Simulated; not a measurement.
# Br_O (+1) in a 72-atom cell of SnO2 (P4_2/mnm)

One charge state (+1) of a substitutional impurity in SnO2 (P4_2/mnm), run in a cell of 72 host atoms with 1 O taken out and 1 Br put in.

Method: plane-wave PAW DFT, PBEsol and r2SCAN; relaxation and single points of a defect supercell at fixed charge in a uniform background.

## (1) Starting point

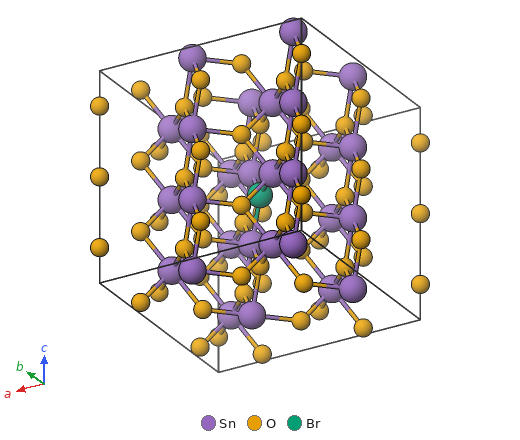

The starting structure, seen from a free direction (tin purple, oxygen orange, bromine teal). Bonds to atoms that aren't drawn are left out. Some periodic images of atoms are drawn too.

The cell holds 72 atoms: 24 Sn, 47 O and 1 Br. Cell: a = 9.537 Å, b = 9.538 Å, c = 9.634 Å, α = 90.0°, β = 90.0°, γ = 90.0°. It derives from SnO2 (space group P4_2/mnm). Nearest the centre at fractional (0.403, 0.597, 0.500): Br28 at 0.00 Å, Sn25 at 2.07 Å, Sn68 at 2.07 Å, Sn62 at 2.07 Å, O47 at 2.61 Å, O69 at 2.92 Å, O63 at 2.92 Å, O33 at 2.92 Å. The cell carries charge +1.

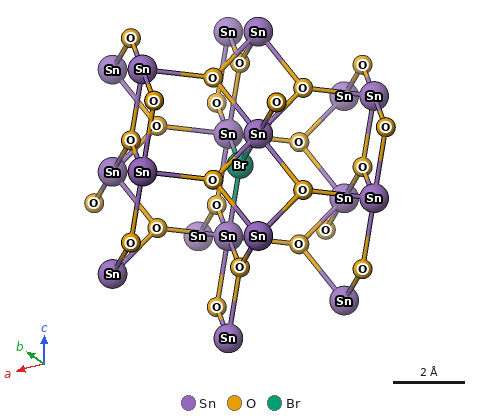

The atoms within 5 Å of the centre.

As a file:

```xyz
72
Lattice="9.5366 0.0000 0.0000 0.0000 9.5379 0.0000 0.0000 0.0000 9.6341" Properties=species:S:1:pos:R:3 pbc="T T T"
Sn    2.3841    2.3845    1.6057
Sn    0.0000    0.0000    0.0000
O     1.4603    1.4609    0.0000
O     3.8444    0.9235    1.6057
O     0.9239    3.8454    1.6057
O     3.3080    3.3080    0.0000
Sn    2.3841    2.3845    4.8171
Sn    0.0000    0.0000    3.2114
O     1.4603    1.4609    3.2114
O     3.8444    0.9235    4.8171
O     0.9239    3.8454    4.8171
O     3.3080    3.3080    3.2114
Sn    2.3841    2.3845    8.0284
Sn    0.0000    0.0000    6.4228
O     1.4603    1.4609    6.4228
O     3.8444    0.9235    8.0284
O     0.9239    3.8454    8.0284
O     3.3080    3.3080    6.4228
Sn    2.3841    7.1534    1.6057
Sn    0.0000    4.7689    0.0000
O     1.4603    6.2299    0.0000
O     3.8444    5.6925    1.6057
O     0.9239    8.6143    1.6057
O     3.3080    8.0770    0.0000
Sn    2.3841    7.1534    4.8171
Sn    0.0000    4.7689    3.2114
O     1.4603    6.2299    3.2114
Br    3.8444    5.6925    4.8171
O     0.9239    8.6143    4.8171
O     3.3080    8.0770    3.2114
Sn    2.3841    7.1534    8.0284
Sn    0.0000    4.7689    6.4228
O     1.4603    6.2299    6.4228
O     3.8444    5.6925    8.0284
O     0.9239    8.6143    8.0284
O     3.3080    8.0770    6.4228
Sn    7.1524    2.3845    1.6057
Sn    4.7683    0.0000    0.0000
O     6.2286    1.4609    0.0000
O     8.6127    0.9235    1.6057
O     5.6921    3.8454    1.6057
O     8.0763    3.3080    0.0000
Sn    7.1524    2.3845    4.8171
Sn    4.7683    0.0000    3.2114
O     6.2286    1.4609    3.2114
O     8.6127    0.9235    4.8171
O     5.6921    3.8454    4.8171
O     8.0763    3.3080    3.2114
Sn    7.1524    2.3845    8.0284
Sn    4.7683    0.0000    6.4228
O     6.2286    1.4609    6.4228
O     8.6127    0.9235    8.0284
O     5.6921    3.8454    8.0284
O     8.0763    3.3080    6.4228
Sn    7.1524    7.1534    1.6057
Sn    4.7683    4.7689    0.0000
O     6.2286    6.2299    0.0000
O     8.6127    5.6925    1.6057
O     5.6921    8.6143    1.6057
O     8.0763    8.0770    0.0000
Sn    7.1524    7.1534    4.8171
Sn    4.7683    4.7689    3.2114
O     6.2286    6.2299    3.2114
O     8.6127    5.6925    4.8171
O     5.6921    8.6143    4.8171
O     8.0763    8.0770    3.2114
Sn    7.1524    7.1534    8.0284
Sn    4.7683    4.7689    6.4228
O     6.2286    6.2299    6.4228
O     8.6127    5.6925    8.0284
O     5.6921    8.6143    8.0284
O     8.0763    8.0770    6.4228
```

Screening for the image-charge correction: ε∞ = (4.60, 4.60, 4.91), ε0 = (13.48, 13.48, 10.41), from a response run on this crystal (DFPT, PBEsol) at that run's own cell.

The cell's shortest repeat is 9.5 Å.

## (2) Geometry, PBEsol

Random displacements of about 0.05 Å break the site symmetry at the start, so that the relaxation can reach a distorted minimum if there is one. Forces are taken at one point at (¼, ¼, ¼). The cell holds 1 electron fewer than the neutral one, with a uniform background that keeps it neutral on the whole.

Input file qp1.relax/input.yaml:

```yaml
crystal:
  lattice:
    - [4.76829321, 0.0, 0.0]
    - [0.0, 4.76893569, 0.0]
    - [0.0, 0.0, 3.21137958]
  atoms:
    - { symbol: Sn, position: [0.5, 0.5, 0.5] }
    - { symbol: Sn, position: [0.0, 0.0, 0.0] }
    - { symbol: O, position: [0.3062512, 0.30634092, 0.0] }
    - { symbol: O, position: [0.8062512, 0.19365908, 0.5] }
    - { symbol: O, position: [0.1937488, 0.80634092, 0.5] }
    - { symbol: O, position: [0.6937488, 0.69365908, 0.0] }
  supercell: [2, 2, 3]
  defects: [{ substitution: { at: 27, symbol: Br } }]
total_charge: 1
basis:
  ecutwfc: 420
  xc_grid: 2
hamiltonian:
  xc: pbesol
  pseudopotentials: { kind: paw, paw: { folder: soft_1 }, xc_functional: pbe }
kpoints:
  mp_grid: { grid: [1, 1, 1], shift: [0.25, 0.25, 0.25] }
scf:
  occupations: { method: fixed }
  max_iter: 60
output:
  forces: true
  charged_corrections: { epsilon: [4.6, 4.6, 4.91], static_epsilon: [13.48, 13.48, 10.41] }
relax:
  f_tol: 0.02
  max_steps: 80
  random_displacement: { amplitude: 0.05, seed: 1448 }
checkpoint:
  write: "../qp1.relax.run"
  compress: false
  write_wavefunctions: true
  write_every: 100000
```

Started as:

```console
dft run input.yaml --threads 4 --pin off --max-ram 7536MiB --backend cpu --events-out ev --progress --plain --runs-dir out
```

Numbers of over 12 decimals in the logs are rounded to 6 here.

Output:

```text
[... repeated set-up lines and file paths are left out, and long positions are rounded to six places ...]
Engine: dft, x86_64-unknown-linux-gnu
Pseudopotentials: kind: paw
Pseudopotential: Sn, paw, valence charge 14, recommended cutoff 420 eV (normal), soft_1/Sn.paw
Pseudopotential: O, paw, valence charge 6, recommended cutoff 420 eV (normal), soft_1/O.paw
Pseudopotential: Br, paw, valence charge 7, recommended cutoff 420 eV (normal), soft_1/Br.paw
Functional definition: PBEsol
  exchange = pbesol_x
  correlation = pbesol_c
Crystal: 72 atoms, lattice volume = 876.309 Å³
Basis set: ecut = 420 eV, 17113 PW (Γ), exchange–correlation on 128×128×144 points (8 copies of the dense FFT grid, shifted against one another)
Bands: 384, of which v1, the nominal top of the filled ones, is band 312 counted from 1 (311 counted from 0)
Symmetry: 1 space group operations
k-points: 1
Non-local potential: Sn, projectors of the file, l = 0: 2, l = 1: 2, l = 2: 2, l = 3: 1
Non-local potential: O, projectors of the file, l = 0: 2, l = 1: 2, l = 2: 1
Non-local potential: Br, projectors of the file, l = 0: 2, l = 1: 2, l = 2: 2
PAW form: soft (Blöchl's): semilocal exchange-correlation on the pseudo side does not see the compensation charge
PAW frozen core: Sn, regenerated for the run's functional, and the local potential with it (the file was generated under x = pbe(κ = 0.804, μ = 0.219515), c = pbe(β = 0.066725))
PAW frozen core: O, regenerated for the run's functional, and the local potential with it (the file was generated under x = pbe(κ = 0.804, μ = 0.219515), c = pbe(β = 0.066725))
PAW frozen core: Br, regenerated for the run's functional, and the local potential with it (the file was generated under x = pbe(κ = 0.804, μ = 0.219515), c = pbe(β = 0.066725))
PAW one-centre angular grid: Sn, 590 points (default); XC on 64 Gauss nodes
PAW one-centre angular grid: O, 110 points (default); XC on 64 Gauss nodes
PAW one-centre angular grid: Br, 110 points (default); XC on 64 Gauss nodes
Initial density: superposition of atomic densities (chi_scale 0.1, normalization cell, long waves kept (reshape's long-wave potential 0.14 eV rms))
Initial wavefunctions: pseudopotential atomic-orbital guess
Functional: x = pbesol(κ = 0.804, μ = 0.123457), c = pbesol(β = 0.046)
SCF iter   1: F=—  HF=-171902.932326 eV  |F-HF|=—  |Δ(HF+E_count)|=         —  Δρ=7.18e-2  dr2=3.48e1  ethr=3.10e-3  ⟨swp⟩=4.0  Hψ=1241  notcnv=0  defer=68
preconditioner: auto → Resta (q_TF=auto, 2.578 Å⁻¹)  ε∞=3.5  [insulator: Δε(μ)=2.443 eV  Ē_g=19.863 eV  n_scr=250 (ndim 8)  ℏωp=31.3 eV  f_vac=0.000  ε∞_Penn≈3.5]
SCF iter   2: F=—  HF=-171895.554630 eV  |F-HF|=—  |Δ(HF+E_count)|=    7.38e0  Δρ=3.57e-2  dr2=6.01e0  ethr=3.10e-3  ⟨swp⟩=3.0  Hψ=732  notcnv=0  defer=69
SCF iter   3: F=—  HF=-171894.545040 eV  |F-HF|=—  |Δ(HF+E_count)|=    1.01e0  Δρ=1.11e-2  dr2=1.02e0  ethr=9.63e-4  ⟨swp⟩=3.0  Hψ=632  notcnv=0  defer=68
SCF iter   4: F=—  HF=-171894.421647 eV  |F-HF|=—  |Δ(HF+E_count)|=   1.23e-1  Δρ=2.51e-3  dr2=4.18e-2  ethr=1.63e-4  ⟨swp⟩=3.0  Hψ=505  notcnv=0  defer=70
SCF iter   5: F=—  HF=-171894.440666 eV  |F-HF|=—  |Δ(HF+E_count)|=   1.90e-2  Δρ=1.29e-3  dr2=1.14e-2  ethr=6.70e-6  ⟨swp⟩=2.0  Hψ=510  notcnv=0  defer=70
SCF iter   6: F=—  HF=-171894.442035 eV  |F-HF|=—  |Δ(HF+E_count)|=   1.37e-3  Δρ=5.68e-4  dr2=2.26e-3  ethr=1.82e-6  ⟨swp⟩=2.0  Hψ=510  notcnv=0  defer=70
SCF iter   7: F=—  HF=-171894.443649 eV  |F-HF|=—  |Δ(HF+E_count)|=   1.61e-3  Δρ=1.54e-4  dr2=1.87e-4  ethr=3.62e-7  ⟨swp⟩=2.0  Hψ=502  notcnv=0  defer=69
SCF iter   8: F=—  HF=-171894.443714 eV  |F-HF|=—  |Δ(HF+E_count)|=   6.55e-5  Δρ=7.90e-5  dr2=4.64e-5  ethr=2.99e-8  ⟨swp⟩=2.0  Hψ=506  notcnv=0  defer=70
SCF iter   9: F=-171894.443713 eV  HF=-171894.443713 eV  |F-HF|=6.15e-7  |Δ(HF+E_count)|=   1.58e-6  Δρ=1.18e-5  dr2=1.23e-6  ethr=1.60e-9  ⟨swp⟩=3.0  Hψ=1263  notcnv=0
SCF 1 converged in 9 iterations: F = -171894.443713 eV  dr2 = 1.23e-6
  greatest PAW one-centre occupation: 0.997 electrons in one spin orbital (limit 2), on the Sn atom at site 55 (counted from 0), in its partial waves of l = 2
relax step   1: F+E_penalty+E_count = -171894.44371318 eV  Δ(F+E_penalty+E_count) = +0.000e0 eV  max|allowed force component| = 1.370e1 eV/Å  Δτ_max = 0.0000 Å  (9 SCF iters, dr2 threshold 1.00e-5 eV, accepted)
[... the SCF cycles and remarks between the steps are left out from here to the last step ...]
relax step   2: F+E_penalty+E_count = -171900.54459751 eV  Δ(F+E_penalty+E_count) = -6.101e0 eV  max|allowed force component| = 3.771e0 eV/Å  Δτ_max = 0.1949 Å  (7 SCF iters, dr2 threshold 1.00e-4 eV, accepted)
relax step   3: F+E_penalty+E_count = -171902.62559866 eV  Δ(F+E_penalty+E_count) = -2.081e0 eV  max|allowed force component| = 1.364e0 eV/Å  Δτ_max = 0.1946 Å  (7 SCF iters, dr2 threshold 1.00e-4 eV, accepted)
relax step   4: F+E_penalty+E_count = -171903.01679522 eV  Δ(F+E_penalty+E_count) = -3.912e-1 eV  max|allowed force component| = 2.918e-1 eV/Å  Δτ_max = 0.2000 Å  (6 SCF iters, dr2 threshold 1.00e-4 eV, accepted)
relax step   5: F+E_penalty+E_count = -171903.04399617 eV  Δ(F+E_penalty+E_count) = -2.720e-2 eV  max|allowed force component| = 4.457e-1 eV/Å  Δτ_max = 0.1954 Å  (7 SCF iters, dr2 threshold 5.32e-6 eV, accepted)
relax step   6: F+E_penalty+E_count = -171903.08073932 eV  Δ(F+E_penalty+E_count) = -3.674e-2 eV  max|allowed force component| = 9.281e-2 eV/Å  Δτ_max = 0.0961 Å  (7 SCF iters, dr2 threshold 1.24e-5 eV, accepted)
relax step   7: F+E_penalty+E_count = -171903.08448159 eV  Δ(F+E_penalty+E_count) = -3.742e-3 eV  max|allowed force component| = 1.255e-2 eV/Å  Δτ_max = 0.0196 Å  (6 SCF iters, dr2 threshold 5.38e-7 eV, accepted)
iter 1 solved again at ethr=6.97e-11 eV; its pass at ethr=3.10e-3 eV (dr2=4.35e-7 eV) is discarded
SCF iter   1: F=—  HF=-171903.084704 eV  |F-HF|=—  |Δ(HF+E_count)|=         —  Δρ=7.81e-6  dr2=4.32e-7  ethr=6.97e-11  ⟨swp⟩=1.0  Hψ=959  notcnv=0  defer=68
SCF iter   2: F=—  HF=-171903.084482 eV  |F-HF|=—  |Δ(HF+E_count)|=   2.22e-4  Δρ=3.29e-6  dr2=9.47e-8  ethr=1.60e-11  ⟨swp⟩=3.0  Hψ=1463  notcnv=0
SCF iter   3: F=-171903.084482 eV  HF=-171903.084482 eV  |F-HF|=1.59e-8  |Δ(HF+E_count)|=   2.16e-8  Δρ=1.87e-6  dr2=3.47e-8  ethr=1.52e-11  ⟨swp⟩=2.0  Hψ=1042  notcnv=0
SCF 8 converged in 3 iterations: F = -171903.084482 eV  dr2 = 3.47e-8
relax step   8: F+E_penalty+E_count = -171903.08448178 eV  Δ(F+E_penalty+E_count) = -1.946e-7 eV  max|allowed force component| = 1.245e-2 eV/Å  Δτ_max = 0.0000 Å  (3 SCF iters, accepted)
NSCF: frozen V_eff on 1 k-points
the band table was solved once a step of the walk had ended and its energy, with any forces and stress, was formed, with the checks that follow a solve (1676 applications of the Hamiltonian). They found nothing against the state; [...]
SCF converged after 3 iterations
Free energy (F): -171903.084482 eV
Harris-Foulkes:  -171903.084482 eV  (|F-HF|=1.59e-8)
Internal energy: -171903.084482 eV  (E = F + TS)
E sigma→0 (E₀):  -171903.084482 eV
Fermi energy:    9.186861 eV
--- Per-component energies (eV) ---
  E_band       = -1475.919480
  E_kinetic    = 12150.720652
  E_local      = -38223.219094  (includes V_loc(G=0)·N_el)
  E_nonlocal   = 6072.320180
  E_hartree    = 17380.067921
  E_xc         = -6483.931481
  E_vxc        = -6278.415159  (∫ρ·V_xc dr)
  E_paw        = -112863.256448  (= ΣΔE_a)
  E_vpaw       = -9957.508699  (= ΣTr[D̂ρ^β])
  E_aug_tail   = 0.045607  (compensation charges beyond the density's cutoff)
  E_ewald      = -49944.418771
  E_core_change = 8.586952  (= ΣΔE_core)
  E_smearing   = -0.000000  (= −TS)
  E_closure    = -0.000000  (closes the sum)
  E_deformation_potential = 17.722372  (in the stress; not in F)
  Σ components = -171903.084482   (vs F -171903.084482, Δ=0.00e0)
--- Forces (eV/Å), atoms counted from 1 ---
  atom   1  Sn     0.00377744     0.00101044     0.00270739
  atom   2  Sn     0.00154768    -0.00315185    -0.00030839
  [... 15 atoms left out ...]
  atom  18  O      0.00154753    -0.00039384    -0.00195638
  [... 6 atoms left out ...]
  atom  25  Sn    -0.00455954    -0.00479027     0.00070796
  [... 1 atom left out ...]
  atom  27  O     -0.00455143    -0.00140033    -0.00245175
  atom  28  Br    -0.00917171     0.01234527    -0.00304570
  [... 4 atoms left out ...]
  atom  33  O     -0.00740598     0.00108554     0.00488356
  [... 13 atoms left out ...]
  atom  47  O      0.01141099    -0.00991336    -0.00053341
  [... 14 atoms left out ...]
  atom  62  Sn     0.00591619    -0.00141565    -0.01244763
  atom  63  O      0.00122101    -0.00085522    -0.00149615
  [... 4 atoms left out ...]
  atom  68  Sn     0.00420062    -0.00077705     0.01072545
  atom  69  O      0.00091272    -0.00119203     0.00121526
  [... 3 atoms left out ...]
  max |Σ_I F_I| component: 1.80e-5 eV/Å
--- Charged-cell corrections in eV (Makov–Payne, q = +1.000 e, ε = [13.480, 13.480, 10.410]) ---
  F (periodic)     = -171903.084482  (uncorrected; the corrections below are reported, never added to it)
  E_corr1          = +0.171457  (monopole, q²α_M/2ε̄L, of the cell on which ε is isotropic)
  F Makov-Payne    = -171902.913025  (F + E_corr1; no measured alignment; for a localised charge, not one spread in a band: unchecked)
  no potential alignment in this run, which stands beside a crystal: run the host's input off dft write-host-input, and read the two finished runs by dft place-levels (neither reads a slab, a wire or a sheet, whose cell leaves a vacuum)
--- Band table (eV) ---
  k-point 0: bands = ["-11.9889", "-11.8059", "-11.7211", "-11.6682", [... 376 left out ...] "19.9454", "20.0099", "20.0815", "20.1289"]
--- Relaxed structure (8 steps of the walk, 8 accepted, 0 SCFs on fresh bases) ---
  F+E_penalty+E_count = -171903.08448178 eV   max|allowed force component| = 1.245e-2 eV/Å
  atoms:
    - { symbol: Sn, position: [0.251087, 0.248670, 0.166038] }
    - { symbol: Sn, position: [0.005177, -0.004159, 0.000135] }
    [... 15 atoms left out ...]
    - { symbol: O, position: [0.361150, 0.331713, 0.669711] }
    [... 6 atoms left out ...]
    - { symbol: Sn, position: [0.229432, 0.789248, 0.500124] }
    [... 1 atom left out ...]
    - { symbol: O, position: [0.140380, 0.669773, 0.335437] }
    - { symbol: Br, position: [0.355729, 0.567103, 0.500202] }
    [... 4 atoms left out ...]
    - { symbol: O, position: [0.140211, 0.670008, 0.664849] }
    [... 13 atoms left out ...]
    - { symbol: O, position: [0.605195, 0.404513, 0.500103] }
    [... 14 atoms left out ...]
    - { symbol: Sn, position: [0.522235, 0.481878, 0.318808] }
    - { symbol: O, position: [0.653232, 0.651228, 0.333359] }
    [... 4 atoms left out ...]
    - { symbol: Sn, position: [0.522330, 0.481812, 0.681456] }
    - { symbol: O, position: [0.653321, 0.651178, 0.666949] }
    [... 3 atoms left out ...]
```

The job ended after 93 s (4 threads of Intel Xeon Platinum 8223CL at 3.00GHz (Skylake/Cascade Lake), shared host; peak memory 2.2 GiB).

Step by step:

| step | energy less that of the first step (eV) | largest force component (eV/Å) |
| --- | --- | --- |
| 1 | 0.0000 | 13.6962 |
| 2 | -6.1009 | 3.7709 |
| 3 | -8.1819 | 1.3642 |
| 4 | -8.5731 | 0.2918 |
| 5 | -8.6003 | 0.4457 |
| 6 | -8.6370 | 0.0928 |
| 7 | -8.6408 | 0.0126 |
| 8 | -8.6408 | 0.0124 |

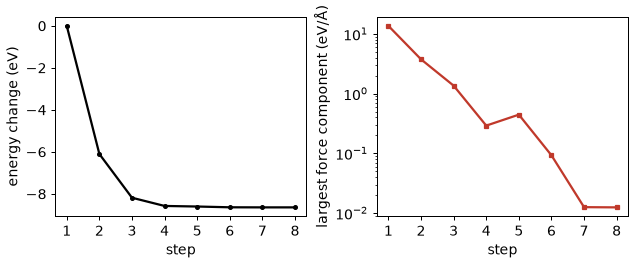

Energy and largest force along the relaxation.

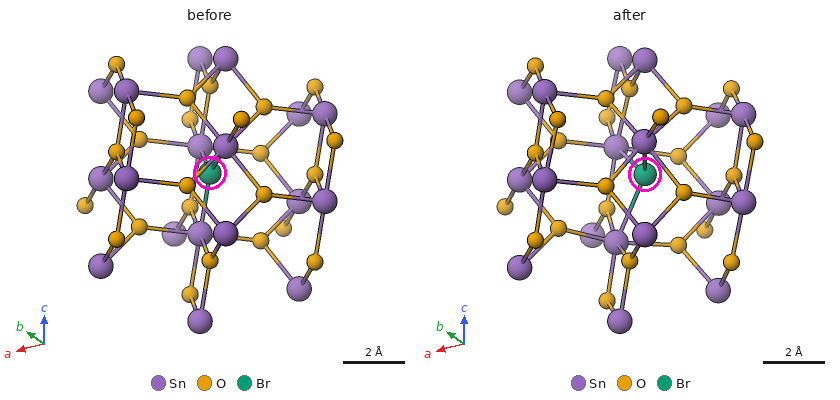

Before and after: the atoms that start within 5 Å of the centre. Br28, which moves most, is ringed if it is among them.

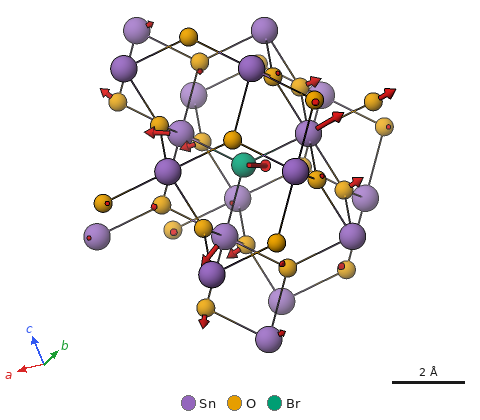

Displacements in the relaxation from the typed sites near the centre, exaggerated, the mean shift taken out; the longest in the cell stands for 0.53 Å.

The atoms that moved most (Å, from the sites as typed, ahead of the random displacement, the mean shift of all atoms taken out):

| atom | dx | dy | dz | length |
| --- | --- | --- | --- | --- |
| Br28 | -0.452 | -0.286 | 0.001 | 0.534 |
| Sn25 | -0.196 | 0.372 | 0.000 | 0.420 |
| Sn68 | 0.213 | -0.176 | 0.141 | 0.310 |
| Sn62 | 0.213 | -0.175 | -0.141 | 0.310 |
| O29 | -0.134 | 0.209 | 0.000 | 0.248 |
| O18 | 0.137 | -0.147 | 0.028 | 0.202 |
| O33 | -0.123 | 0.158 | -0.019 | 0.201 |
| O27 | -0.121 | 0.156 | 0.019 | 0.198 |

The largest force component ends at 0.0124 eV/Å, within the tolerance of 0.02 eV/Å. The energy fell by 8.64 eV, counted from the randomly displaced start.

Neighbours of Br28 at the end:

| atom | distance (Å) |
| --- | --- |
| Sn25 | 2.437 |
| Sn68 | 2.497 |
| Sn62 | 2.497 |
| O12 | 2.774 |
| O27 | 2.774 |
| O33 | 2.776 |
| O18 | 2.777 |
| O47 | 2.840 |

(Continued in part 2 of 2.)

[Logs are printed without paths, hosts, clocks, repeated set-up lines and the standing remarks that a program may print on its own settings, such as how far it seeks lower states.]

[Hosts, paths, dates, database ids (printed as entryN), source tags and the programs' standing remarks are cut or masked in the printed files.]

[A defect's name tells the site on which it was built; relaxed atoms can leave that site.]

[For some hosts the program warned that the k-mesh of the response run may be too coarse for force constants and the static dielectric constant; such warnings are not shown here.]
